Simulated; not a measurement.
## Single-point calculation, with input and output: SiF4

- system: SiF4
- method: RKS BHLYP-D4/def2-TZVPP

The geometry comes from this level: PBE0-D4/def2-TZVP.

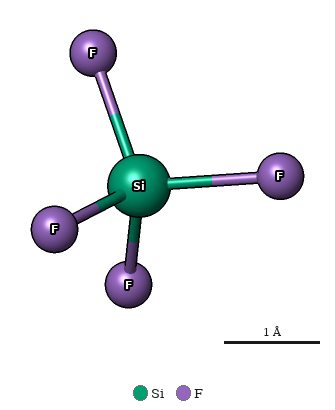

Figure 1. The structure (ball-and-stick view, seen at a tilt).

Input
```yaml
crystal:
  periodic: [false, false, false]
  atoms:
    - {symbol: Si, position_ang: [-1.131990, -0.620686, -0.642321]}
    - {symbol: F, position_ang: [0.226165, -1.391724, -0.656674]}
    - {symbol: F, position_ang: [-2.260761, -1.544220, -1.200770]}
    - {symbol: F, position_ang: [-1.478491, -0.203250, 0.822245]}
    - {symbol: F, position_ang: [-1.015421, 0.655992, -1.534349]}
basis:
  gaussian: {orbitals: def2-TZVPP}
hamiltonian: {xc: {name: BHLYP}, dispersion: d4}
```

Run as:
```bash
dft run in.yaml --threads 8 --pin off --events-out ev --progress --plain --max-ram 19148MiB
```

The program's output
```
Functional definition: BHLYP
  name "BHLYP"
  cite "Becke, J. Chem. Phys. 98, 1372 (1993) doi:10.1063/1.464304"
  cite "Becke, Phys. Rev. A 38, 3098 (1988) doi:10.1103/PhysRevA.38.3098"
  cite "Lee, Yang & Parr, Phys. Rev. B 37, 785 (1988) doi:10.1103/PhysRevB.37.785"
  parameter a = 0.5
  exchange = (1 - a)*b88_x + a*exact_x
  correlation = lyp_c
1010 factors; their error is unknown
mean field evaluation 1: about -18750.3068 eV, gradient 5.5e1 eV
mean field evaluation 2: about -18749.6411 eV, gradient 6.1e1 eV
mean field evaluation 4: about -18754.1496 eV, gradient 1.3e-1 eV
mean field evaluation 8: about -18754.2865 eV, gradient 3.9e-2 eV
mean field -18754.28649175 eV, -689.2073164599 hartree, gradient 6.4e-5 eV, S^2 0.000000; 0 other end points of the search recorded, 0 dependent functions left out
reference -18754.28660309 eV, -689.2073205514 hartree; 25, 25 occupied and 141, 141 virtual orbitals, 1010 factors
Total energy: -18754.38847914 eV, -689.2110644272 hartree
```

Key numbers

| quantity | value |
| --- | --- |
| outcome | converged |
| total energy | −18754.3885 eV |
| mean-field energy | −18754.2866 eV |
| dispersion energy | −0.1019 eV |
| SCF solution under orbital rotations | stable |
| hardware | 8 threads of Arm Neoverse V1, 23 GiB of memory available, shared host |
| wall time | 0.75 s (CPU time 4.6 s) |
| peak memory | 0.55 GiB |
